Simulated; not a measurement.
## Run report: Sc$_{3}$CoC$_{4}$, geometry relaxation (part 1 of 2)

Sc$_{3}$CoC$_{4}$ (8 atoms in the cell), computed with DFT LDA, scalar-relativistic, plane waves, PAW, no spin polarisation.

The structure derives from an entry of the Crystallography Open Database. Figures and captions count atoms from 1; the log counts them from 0 in places.

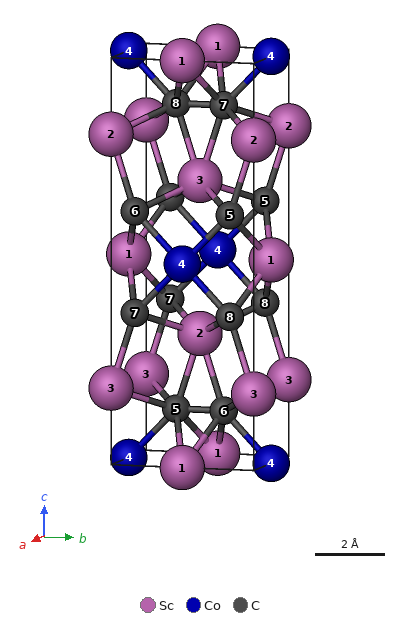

*The starting structure (ball-and-stick view of the cell 2 times as large as that of the calculation, set on its symmetry axes, seen slightly off an axis; atoms are numbered from 1 in the order of the input). An atom can appear more than once, as a periodic image.*

Near neighbours in the periodic cell (some may lie outside the picture): Sc has 8 C at 2.38 Å; Sc has 6 C at 2.36 Å; Co has 4 C at 2.09 Å; C has 1 C at 1.45 Å, 1 Co at 2.09 Å and 5 Sc at 2.36 to 2.38 Å.

Input:
```yaml
crystal:
  lattice:
    - [-1.69675, 2.18435, 5.99255]
    - [1.69675, -2.18435, 5.99255]
    - [1.69675, 2.18435, -5.99255]
  atoms:
    - { symbol: Sc, position: [0.5, 0.0, 0.5] }
    - { symbol: Sc, position: [0.811958, 0.811958, 0.0] }
    - { symbol: Sc, position: [0.188042, 0.188042, 0.0] }
    - { symbol: Co, position: [0.0, 0.5, 0.5] }
    - { symbol: C, position: [0.4584, 0.6248, 0.8336] }
    - { symbol: C, position: [0.7912, 0.6248, 0.1664] }
    - { symbol: C, position: [0.5416, 0.3752, 0.1664] }
    - { symbol: C, position: [0.2088, 0.3752, 0.8336] }
basis:
  ecutwfc: 420
kpoints:
  mp_grid: { grid: [8, 8, 8] }
hamiltonian:
  xc: lda
scf:
  occupations: { method: gaussian, width: 0.1 }
output:
  forces: true
  stress: true
  eigenvalues: true
relax:
  adjacent_minimum: "off"
  f_tol: 0.05
  max_steps: 60
  cell: { stress_tol: 0.3, p_target: 4.2 }
```

Launch command:
```bash
dft run input.yaml --threads 4 --pin off --max-ram 10240MiB --backend cpu --events-out ev --progress --plain --runs-dir out
```

Output:
```
basis.fft_grid_basis auto: the FFT boxes are laid along the combinations [[1, 0, 1], [0, 1, 1], [0, 0, 1]] of the cell's own vectors, 4.369, 3.393 and 6.600 Å long. The dense box has 30×24×45 points. Along the cell's own vectors, as sized, it would have 45×45×45, 2.81 times as many. Of the 8 symmetry operations that the crystal satisfies within crystal.symmetry.tolerance (time reversal apart; of a slab, those that keep its plane) the dense box along the cell's own vectors carries 8, and the one as laid loses 6 of those. basis.fft_grid_basis: typed keeps the cell's own vectors: state it where this run's energies or levels are differenced outside the engine with another run's, or held beside a run that keeps those vectors.
Engine: dft, x86_64-unknown-linux-gnu
Pseudopotentials: kind: paw
Pseudopotential: Sc, paw, valence charge 11, recommended cutoff 420 eV (normal), Sc.paw
Pseudopotential: Co, paw, valence charge 17, recommended cutoff 420 eV (normal), Co.paw
Pseudopotential: C, paw, valence charge 4, recommended cutoff 420 eV (normal), C.paw
Functional definition: SPW92
  exchange = slater_x
  correlation = pw_c
Crystal: 8 atoms, lattice volume = 88.841 Å³
Basis set: ecut = 420 eV, 1735 PW (Γ), FFT grids on a1+a3, a2+a3, a3
Bands: 41, of which v1, the nominal top of the filled ones, is band 33 counted from 1 (32 counted from 0)
Symmetry: 8 space group operations
Space group: Immm (ITA 71), of the structure as read, at distance tolerance 4.5e-5 Å
k-points: 95 of 512
Non-local potential: Sc, projectors of the file, l = 0: 3, l = 1: 2, l = 2: 3, l = 3: 1
Non-local potential: Co, projectors of the file, l = 0: 3, l = 1: 2, l = 2: 3, l = 3: 1
Non-local potential: C, projectors of the file, l = 0: 2, l = 1: 2, l = 2: 1
PAW form: soft (Blöchl's): semilocal exchange-correlation on the pseudo side does not see the compensation charge
PAW frozen core: Sc, regenerated for the run's functional, and the local potential with it (the file was generated under x = pbe(κ = 0.804, μ = 0.2195149727645171), c = pbe(β = 0.06672455060314922))
PAW frozen core: Co, regenerated for the run's functional, and the local potential with it (the file was generated under x = pbe(κ = 0.804, μ = 0.2195149727645171), c = pbe(β = 0.06672455060314922))
PAW frozen core: C, regenerated for the run's functional, and the local potential with it (the file was generated under x = pbe(κ = 0.804, μ = 0.2195149727645171), c = pbe(β = 0.06672455060314922))
PAW one-centre angular grid: Sc, 590 points (default); XC on 64 Gauss nodes
PAW one-centre angular grid: Co, 590 points (default); XC on 64 Gauss nodes
PAW one-centre angular grid: C, 110 points (default); XC on 64 Gauss nodes
Initial density: superposition of atomic densities (neutral atoms: chi_scale 0, normalization atom), corrected by the library's trained network
Initial wavefunctions: pseudopotential atomic-orbital guess
Functional: x = slater, c = lda
SCF iter   1: F=—  HF=-12306.236379 eV  |F-HF|=—  |Δ(HF+E_count)|=         —  Δρ=8.91e-3  dr2=5.37e-2  ethr=1.77e-3  ⟨swp⟩=4.4  Hψ=13423  notcnv=0
preconditioner: auto → Kerker (q_TF=auto, 2.596 Å⁻¹)  [metal: Δε(μ)=0.022 eV  Ē_g=14.710 eV  σ=0.100 eV  W_gap=0.12  n_scr=32 (ndim 8)  ℏωp=28.4 eV  f_vac=0.000  D(μ)=3.81/eV (n_scr^D=32)]
SCF iter   2: F=—  HF=-12306.224986 eV  |F-HF|=—  |Δ(HF+E_count)|=   1.14e-2  Δρ=4.09e-3  dr2=1.36e-2  ethr=8.13e-5  ⟨swp⟩=2.4  Hψ=6015  notcnv=0
SCF iter   3: F=—  HF=-12306.222043 eV  |F-HF|=—  |Δ(HF+E_count)|=   2.94e-3  Δρ=9.37e-4  dr2=5.10e-4  ethr=2.06e-5  ⟨swp⟩=2.0  Hψ=5079  notcnv=0
SCF iter   4: F=—  HF=-12306.221962 eV  |F-HF|=—  |Δ(HF+E_count)|=   8.06e-5  Δρ=2.16e-4  dr2=3.29e-5  ethr=7.73e-7  ⟨swp⟩=2.2  Hψ=6393  notcnv=0
SCF iter   5: F=—  HF=-12306.221954 eV  |F-HF|=—  |Δ(HF+E_count)|=   8.91e-6  Δρ=4.76e-5  dr2=2.25e-6  ethr=4.98e-8  ⟨swp⟩=2.0  Hψ=4659  notcnv=0
SCF iter   6: F=—  HF=-12306.221953 eV  |F-HF|=—  |Δ(HF+E_count)|=   2.95e-7  Δρ=2.15e-5  dr2=6.55e-7  ethr=3.41e-9  ⟨swp⟩=2.0  Hψ=4855  notcnv=0
SCF iter   7: F=—  HF=-12306.221953 eV  |F-HF|=—  |Δ(HF+E_count)|=   6.09e-8  Δρ=1.32e-5  dr2=1.91e-7  ethr=9.92e-10  ⟨swp⟩=2.0  Hψ=3981  notcnv=0
SCF iter   8: F=-12306.221953 eV  HF=-12306.221953 eV  |F-HF|=3.59e-9  |Δ(HF+E_count)|=   1.67e-8  Δρ=3.13e-6  dr2=6.90e-9  ethr=1.52e-10  ⟨swp⟩=8.4  Hψ=13547  notcnv=0
SCF 1 converged in 8 iterations: F = -12306.221953 eV  dr2 = 6.90e-9
  greatest PAW one-centre occupation: 1.001 electrons in one spin orbital (limit 2), on the Co atom at site 3 (counted from 0), in its partial waves of l = 1
relax step   1: F+E_penalty+E_count = -12306.22195320 eV  Δ(F+E_penalty+E_count) = +0.000e0 eV  max|allowed force component| = 3.410e-1 eV/Å  Δτ_max = 0.0000 Å  P = -11.116 GPa  Ω = 88.841 Å³  (8 SCF iters, dr2 threshold 1.00e-7 eV, accepted)
Crystal: 8 atoms, lattice volume = 82.000 Å³
Basis set: ecut = 420 eV, 1597 PW (Γ), FFT grids on a1+a3, a2+a3, a3
Initial density: handed on by an earlier stage of this run
Initial wavefunctions: those handed on with the density
iter 1 solved again at ethr=1.50e-3 eV; its pass at ethr=3.10e-3 eV (dr2=9.90e-1 eV) is discarded
SCF iter   1: F=—  HF=-12306.447240 eV  |F-HF|=—  |Δ(HF+E_count)|=         —  Δρ=3.68e-2  dr2=1.02e0  ethr=1.50e-3  ⟨swp⟩=1.0  Hψ=19433  notcnv=0
preconditioner: auto → Kerker (q_TF=auto, 2.631 Å⁻¹)  [metal: Δε(μ)=0.024 eV  Ē_g=14.986 eV  σ=0.100 eV  W_gap=0.14  n_scr=24 (ndim 8)  ℏωp=29.6 eV  f_vac=0.000  D(μ)=3.08/eV (n_scr^D=24)]
SCF iter   2: F=—  HF=-12306.380703 eV  |F-HF|=—  |Δ(HF+E_count)|=   6.65e-2  Δρ=1.31e-2  dr2=1.57e-1  ethr=1.50e-3  ⟨swp⟩=2.0  Hψ=4324  notcnv=0
SCF iter   3: F=—  HF=-12306.364686 eV  |F-HF|=—  |Δ(HF+E_count)|=   1.60e-2  Δρ=2.74e-3  dr2=8.38e-3  ethr=2.38e-4  ⟨swp⟩=1.5  Hψ=4315  notcnv=0  defer=2
SCF iter   4: F=—  HF=-12306.363969 eV  |F-HF|=—  |Δ(HF+E_count)|=   7.17e-4  Δρ=1.03e-3  dr2=6.28e-4  ethr=1.27e-5  ⟨swp⟩=2.0  Hψ=4844  notcnv=0  defer=2
SCF iter   5: F=—  HF=-12306.363866 eV  |F-HF|=—  |Δ(HF+E_count)|=   1.02e-4  Δρ=2.73e-4  dr2=4.60e-5  ethr=9.52e-7  ⟨swp⟩=2.0  Hψ=4811  notcnv=0  defer=2
SCF iter   6: F=—  HF=-12306.363864 eV  |F-HF|=—  |Δ(HF+E_count)|=   2.67e-6  Δρ=7.02e-5  dr2=5.14e-6  ethr=6.98e-8  ⟨swp⟩=2.0  Hψ=4302  notcnv=0  defer=2
SCF iter   7: F=—  HF=-12306.363862 eV  |F-HF|=—  |Δ(HF+E_count)|=   1.36e-6  Δρ=5.18e-5  dr2=1.93e-6  ethr=1.21e-9  ⟨swp⟩=8.4  Hψ=18127  notcnv=0
SCF iter   8: F=-12306.363862 eV  HF=-12306.363862 eV  |F-HF|=2.66e-7  |Δ(HF+E_count)|=   1.62e-7  Δρ=1.96e-5  dr2=3.37e-7  ethr=1.21e-9  ⟨swp⟩=4.3  Hψ=13012  notcnv=0
SCF 2 converged in 8 iterations: F = -12306.363862 eV  dr2 = 3.37e-7
relax step   2: F+E_penalty+E_count = -12306.36386200 eV  Δ(F+E_penalty+E_count) = -1.419e-1 eV  max|allowed force component| = 3.948e-1 eV/Å  Δτ_max = 0.0118 Å  P = +4.990 GPa  Ω = 82.000 Å³  energy of the carried Pulay correction = +1.420e-2 eV  (8 SCF iters, dr2 threshold 8.00e-7 eV, accepted)
Crystal: 8 atoms, lattice volume = 82.484 Å³
Basis set: ecut = 420 eV, 1613 PW (Γ), FFT grids on a1+a3, a2+a3, a3
iter 1 solved again at ethr=1.87e-5 eV; its pass at ethr=3.10e-3 eV (dr2=1.23e-2 eV) is discarded
SCF iter   1: F=—  HF=-12306.420216 eV  |F-HF|=—  |Δ(HF+E_count)|=         —  Δρ=5.02e-3  dr2=1.24e-2  ethr=1.87e-5  ⟨swp⟩=2.0  Hψ=19434  notcnv=0
preconditioner: auto → Kerker (q_TF=auto, 2.629 Å⁻¹)  [metal: Δε(μ)=0.006 eV  Ē_g=14.948 eV  σ=0.100 eV  W_gap=0.03  n_scr=32 (ndim 8)  ℏωp=29.5 eV  f_vac=0.000  D(μ)=3.19/eV (n_scr^D=32)]
SCF iter   2: F=—  HF=-12306.418604 eV  |F-HF|=—  |Δ(HF+E_count)|=   1.61e-3  Δρ=2.11e-3  dr2=2.11e-3  ethr=1.87e-5  ⟨swp⟩=1.2  Hψ=3911  notcnv=0
SCF iter   3: F=—  HF=-12306.418087 eV  |F-HF|=—  |Δ(HF+E_count)|=   5.18e-4  Δρ=4.36e-4  dr2=1.48e-4  ethr=3.20e-6  ⟨swp⟩=2.0  Hψ=5039  notcnv=0
SCF iter   4: F=—  HF=-12306.418057 eV  |F-HF|=—  |Δ(HF+E_count)|=   2.92e-5  Δρ=1.56e-4  dr2=1.98e-5  ethr=2.24e-7  ⟨swp⟩=2.0  Hψ=5235  notcnv=0
SCF iter   5: F=—  HF=-12306.418054 eV  |F-HF|=—  |Δ(HF+E_count)|=   2.99e-6  Δρ=3.26e-5  dr2=1.30e-6  ethr=3.01e-8  ⟨swp⟩=2.4  Hψ=4797  notcnv=0
SCF iter   6: F=-12306.418054 eV  HF=-12306.418054 eV  |F-HF|=6.16e-7  |Δ(HF+E_count)|=   1.83e-7  Δρ=2.52e-5  dr2=7.78e-7  ethr=1.21e-9  ⟨swp⟩=5.5  Hψ=14702  notcnv=0
SCF 3 converged in 6 iterations: F = -12306.418054 eV  dr2 = 7.78e-7
relax step   3: F+E_penalty+E_count = -12306.41805359 eV  Δ(F+E_penalty+E_count) = -5.419e-2 eV  max|allowed force component| = 1.052e-1 eV/Å  Δτ_max = 0.0252 Å  P = +4.059 GPa  Ω = 82.484 Å³  energy of the carried Pulay correction = +1.315e-2 eV  (6 SCF iters, dr2 threshold 8.00e-7 eV, accepted)
Crystal: 8 atoms, lattice volume = 82.426 Å³
Basis set: ecut = 420 eV, 1609 PW (Γ), FFT grids on a1+a3, a2+a3, a3
iter 1 solved again at ethr=9.05e-6 eV; its pass at ethr=3.10e-3 eV (dr2=5.97e-3 eV) is discarded
SCF iter   1: F=—  HF=-12306.420974 eV  |F-HF|=—  |Δ(HF+E_count)|=         —  Δρ=3.17e-3  dr2=5.88e-3  ethr=9.05e-6  ⟨swp⟩=1.9  Hψ=18896  notcnv=0
preconditioner: auto → Kerker (q_TF=auto, 2.629 Å⁻¹)  [metal: Δε(μ)=0.008 eV  Ē_g=14.957 eV  σ=0.100 eV  W_gap=0.05  n_scr=32 (ndim 8)  ℏωp=29.5 eV  f_vac=0.000  D(μ)=3.29/eV (n_scr^D=32)]
SCF iter   2: F=—  HF=-12306.420449 eV  |F-HF|=—  |Δ(HF+E_count)|=   5.25e-4  Δρ=1.06e-3  dr2=6.79e-4  ethr=8.91e-6  ⟨swp⟩=1.2  Hψ=3915  notcnv=0
SCF iter   3: F=—  HF=-12306.420319 eV  |F-HF|=—  |Δ(HF+E_count)|=   1.30e-4  Δρ=2.59e-4  dr2=5.38e-5  ethr=1.03e-6  ⟨swp⟩=1.7  Hψ=4154  notcnv=0
SCF iter   4: F=—  HF=-12306.420311 eV  |F-HF|=—  |Δ(HF+E_count)|=   8.61e-6  Δρ=1.24e-4  dr2=1.17e-5  ethr=8.15e-8  ⟨swp⟩=2.0  Hψ=5132  notcnv=0
iter 5 did not close the SCF: its close was put off for the readings that it lacked (scf_convergence_deferred on its scf_iter line)
SCF iter   5: F=-12306.420309 eV  HF=-12306.420309 eV  |F-HF|=3.18e-7  |Δ(HF+E_count)|=   1.36e-6  Δρ=2.09e-5  dr2=4.04e-7  ethr=1.77e-8  ⟨swp⟩=1.5  Hψ=4068  notcnv=0
SCF iter   6: F=-12306.420309 eV  HF=-12306.420309 eV  |F-HF|=9.82e-8  |Δ(HF+E_count)|=   1.10e-7  Δρ=9.66e-6  dr2=1.46e-7  ethr=6.12e-10  ⟨swp⟩=3.5  Hψ=14672  notcnv=0
SCF 4 converged in 6 iterations: F = -12306.420309 eV  dr2 = 1.46e-7
relax step   4: F+E_penalty+E_count = -12306.42030902 eV  Δ(F+E_penalty+E_count) = -2.255e-3 eV  max|allowed force component| = 4.097e-2 eV/Å  Δτ_max = 0.0100 Å  P = +4.382 GPa  Ω = 82.426 Å³  energy of the carried Pulay correction = +1.328e-2 eV  (6 SCF iters, dr2 threshold 8.00e-7 eV, accepted)
Crystal: 8 atoms, lattice volume = 82.458 Å³
iter 1 solved again at ethr=9.49e-8 eV; its pass at ethr=3.10e-3 eV (dr2=6.27e-5 eV) is discarded
SCF iter   1: F=—  HF=-12306.421243 eV  |F-HF|=—  |Δ(HF+E_count)|=         —  Δρ=2.89e-4  dr2=6.56e-5  ethr=9.49e-8  ⟨swp⟩=2.2  Hψ=18428  notcnv=0
preconditioner: auto → Kerker (q_TF=auto, 2.629 Å⁻¹)  [metal: Δε(μ)=0.005 eV  Ē_g=14.951 eV  σ=0.100 eV  W_gap=0.03  n_scr=32 (ndim 8)  ℏωp=29.5 eV  f_vac=0.000  D(μ)=3.27/eV (n_scr^D=32)]
SCF iter   2: F=—  HF=-12306.421229 eV  |F-HF|=—  |Δ(HF+E_count)|=   1.40e-5  Δρ=1.60e-4  dr2=2.55e-5  ethr=9.49e-8  ⟨swp⟩=1.0  Hψ=3895  notcnv=0
SCF iter   3: F=—  HF=-12306.421221 eV  |F-HF|=—  |Δ(HF+E_count)|=   8.01e-6  Δρ=2.22e-5  dr2=1.24e-6  ethr=3.87e-8  ⟨swp⟩=2.0  Hψ=5326  notcnv=0
iter 4 did not close the SCF: its close was put off for the readings that it lacked (scf_convergence_deferred on its scf_iter line)
SCF iter   4: F=-12306.421221 eV  HF=-12306.421221 eV  |F-HF|=2.32e-7  |Δ(HF+E_count)|=   2.99e-7  Δρ=1.36e-5  dr2=2.38e-7  ethr=1.89e-9  ⟨swp⟩=2.0  Hψ=5120  notcnv=0
iter 5 did not close the SCF: its close was put off for the readings that it lacked (scf_convergence_deferred on its scf_iter line)
SCF iter   5: F=-12306.421221 eV  HF=-12306.421221 eV  |F-HF|=1.45e-8  |Δ(HF+E_count)|=   3.95e-8  Δρ=4.73e-6  dr2=1.46e-8  ethr=3.60e-10  ⟨swp⟩=2.1  Hψ=4525  notcnv=0
SCF iter   6: F=-12306.421221 eV  HF=-12306.421221 eV  |F-HF|=1.02e-9  |Δ(HF+E_count)|=   1.73e-9  Δρ=1.38e-6  dr2=1.79e-9  ethr=2.21e-11  ⟨swp⟩=2.0  Hψ=11899  notcnv=0
SCF 5 converged in 6 iterations: F = -12306.421221 eV  dr2 = 1.79e-9
relax step   5: F+E_penalty+E_count = -12306.42122086 eV  Δ(F+E_penalty+E_count) = -9.118e-4 eV  max|allowed force component| = 7.540e-3 eV/Å  Δτ_max = 0.0007 Å  P = +4.218 GPa  Ω = 82.458 Å³  energy of the carried Pulay correction = +1.321e-2 eV  (6 SCF iters, dr2 threshold 4.46e-7 eV, accepted)
Initial wavefunctions: pseudopotential atomic-orbital guess (no wavefunctions were taken with the density)
iter 1 solved again at ethr=2.27e-7 eV; its pass at ethr=3.10e-3 eV (dr2=1.50e-4 eV) is discarded
SCF iter   1: F=—  HF=-12306.411850 eV  |F-HF|=—  |Δ(HF+E_count)|=         —  Δρ=3.18e-4  dr2=1.53e-5  ethr=2.27e-7  ⟨swp⟩=3.4  Hψ=22698  notcnv=0
preconditioner: auto → Kerker (q_TF=auto, 2.629 Å⁻¹)  [metal: Δε(μ)=0.005 eV  Ē_g=14.952 eV  σ=0.100 eV  W_gap=0.03  n_scr=32 (ndim 8)  ℏωp=29.5 eV  f_vac=0.000  D(μ)=3.28/eV (n_scr^D=32)]
SCF iter   2: F=—  HF=-12306.411859 eV  |F-HF|=—  |Δ(HF+E_count)|=   8.59e-6  Δρ=2.01e-4  dr2=1.00e-5  ethr=2.32e-8  ⟨swp⟩=2.6  Hψ=6932  notcnv=0
SCF iter   3: F=—  HF=-12306.411858 eV  |F-HF|=—  |Δ(HF+E_count)|=   7.52e-7  Δρ=4.00e-5  dr2=6.33e-7  ethr=1.52e-8  ⟨swp⟩=2.0  Hψ=4402  notcnv=0
SCF iter   4: F=—  HF=-12306.411857 eV  |F-HF|=—  |Δ(HF+E_count)|=   1.42e-6  Δρ=6.77e-6  dr2=1.00e-8  ethr=9.60e-10  ⟨swp⟩=2.0  Hψ=5120  notcnv=0
SCF iter   5: F=—  HF=-12306.411857 eV  |F-HF|=—  |Δ(HF+E_count)|=   1.72e-8  Δρ=4.87e-6  dr2=1.72e-8  ethr=1.52e-11  ⟨swp⟩=2.0  Hψ=7055  notcnv=0
SCF iter   6: F=-12306.411857 eV  HF=-12306.411857 eV  |F-HF|=5.46e-10  |Δ(HF+E_count)|=  8.55e-10  Δρ=6.89e-7  dr2=4.15e-10  ethr=4.36e-12  ⟨swp⟩=3.5  Hψ=12952  notcnv=0
SCF 6 converged in 6 iterations: F = -12306.411857 eV  dr2 = 4.15e-10
relax step   6: F+E_penalty+E_count = -12306.41185672 eV  Δ(F+E_penalty+E_count) = +9.364e-3 eV  max|allowed force component| = 6.095e-3 eV/Å  Δτ_max = 0.0000 Å  P = +4.044 GPa  Ω = 82.458 Å³  stress off target by 1.96e-1 GPa  SCF on the basis re-selected at this cell (its energy is not comparable with the rows above)  (6 SCF iters)
```

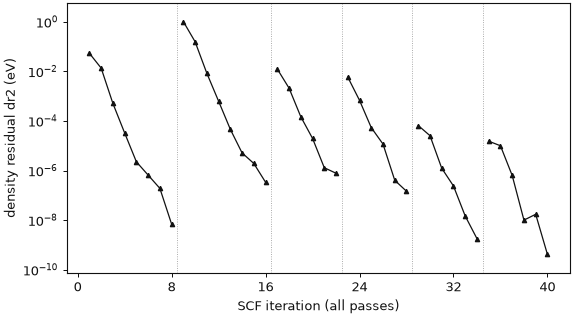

*Convergence of the self-consistent field: density residual dr2 against the SCF iteration. The dotted lines part the SCF passes of the relaxation: geometry steps, rejected trials and re-solves on a re-selected basis.*

The 6 passes take 6 to 8 iterations each, 40 in all.

The LDA cell relaxation behind this (8 atoms in its input) took 73 s of wall time on 4 threads of Intel Xeon at 2.5 GHz (Skylake/Cascade Lake), with a peak memory of 0.66 GiB. The host was shared, so the time is rough. The program was a development build.
